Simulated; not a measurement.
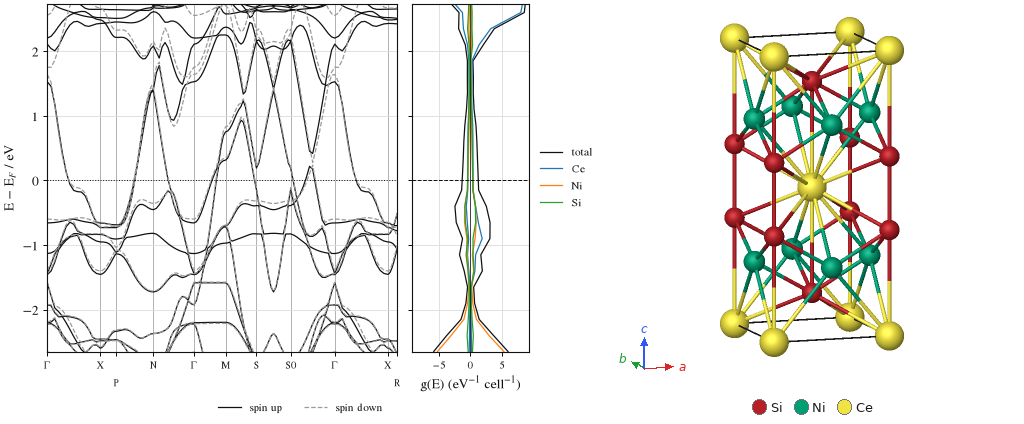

Band structure and density of states, beside the structure. Energies are counted from the Fermi level. The path runs straight from each named point to the next. The partial curves are projected on Löwdin-orthogonalised atomic shells. Spin-down states are drawn negative.

Structure: CeSi2Ni2, space group I4/mmm, 5 atoms in the cell, a database entry, rescaled.

Level of theory: DFT with PBE, PAW plane waves, Ueff = 3.33 eV on Ce f; Ueff = 5.76 eV on Ni d, spin-polarised, 6×6×6 k mesh, 420 eV cutoff, Fermi-Dirac smearing of 0.1 eV.

Q: Metal, semiconductor or insulator?

A: A metal: 3 spin-up and 3 spin-down bands cross the Fermi level along this path.

The run may have settled in a state above the lowest, so this need not be the ground state.

Time and hardware: the run behind this (5 atoms in its input) took 11 min of wall time on one thread (processor not recorded). The program was a development build.
